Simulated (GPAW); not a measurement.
BeS (F-43m): refractive index against wavelength

The refractive index of BeS (F-43m) below the direct gap (5.64 eV on the mesh) is read from one computed spectrum, n = √(Re ε).

It takes space group F-43m (No. 216, cubic). The conventional cell has a = 4.850 Å, b = 4.850 Å, c = 4.850 Å, α = 90.00°, β = 90.00°, γ = 90.00°. S on site c has 4 Be at 2.10 Å as nearest neighbours. Around Be on site a lie 4 S at 2.10 Å.

Method: GPAW 26.7.0, PBE, RPA, k-mesh 12×12×12, local fields up to 50 eV, Lorentzian half width 0.15 eV.

Launch of the response step: `OMP_NUM_THREADS=1 python df.py`. The run took 31 s, its band step included, on 1 thread of Intel(R) Xeon(R) Processor @ 2.70GHz (shared host).

```
wavelength (nm)  photon energy E (eV)       n
            700                 1.771  2.2730
            633                 1.959  2.2848
            532                 2.331  2.3129
            450                 2.755  2.3538
            405                 3.061  2.3902
            365                 3.397       ?
            308                 4.025  2.5610
```

In the single-oscillator model n² − 1 = E₀E_d/(E₀² − E²), so 1/(n² − 1) = E₀/E_d − E²/(E₀E_d) is linear in E².

Working, on the rows shown:

| x = E² (eV²) | y = 1/(n² − 1) |
| --- | --- |
| 3.13716 | 0.240008 |
| 3.83641 | 0.236949 |
| 5.43137 | 0.229911 |
| 7.59115 | 0.220246 |
| 9.37179 | 0.212177 |
| 16.2043 | 0.179897 |

Means: x̄ = 7.5954, ȳ = 0.21986. Σ(x − x̄)(y − ȳ) = -0.5335, Σ(x − x̄)² = 116. Slope = -0.5335 / 116 = -0.004601; intercept = ȳ − slope · x̄ = 0.25481. Turned back into n, the line misses the rows shown by at most 0.0023.

Problem. Predict the last column of the withheld row from the fit.

Solution. At x = 11.538 the line gives y = 0.20172, that is 2.4408. The run gave 2.4385, so the interpolation is off by 0.0023, 0.8 % of the range in the table.

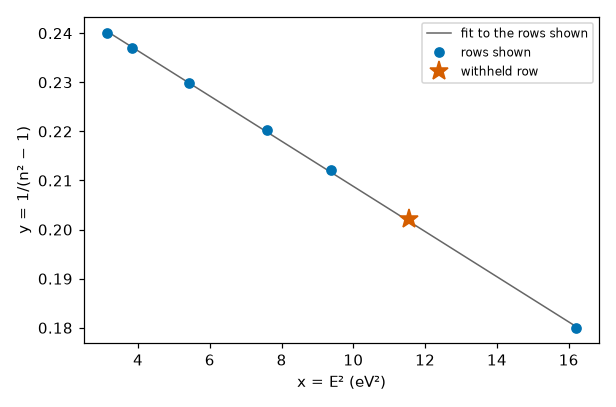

Refitted with all rows, the slope is -0.004589 and the intercept 0.25478. These give E₀ = √(intercept/−slope) = 7.45 eV and E_d = E₀/intercept = 29.2 eV; E₀ is 1.3 times the direct gap. The electronic limit at long wavelengths, without lattice vibrations, is n = √(1 + 1/intercept) = 2.219. The cell comes from an older database entry, whose edges can be off by a per cent or so. Excitons are left out; PBE gaps are as a rule too small. The values come from a sum over the points of one k-mesh and carry its error, which grows as the direct gap shrinks. The local-field cutoff holds few shells of reciprocal vectors for this small cell, so ε∞ can read a few per cent high.

[Logs are printed without paths, hosts, clocks, repeated set-up lines and the standing remarks that a program may print on its own settings, such as how far it seeks lower states.]
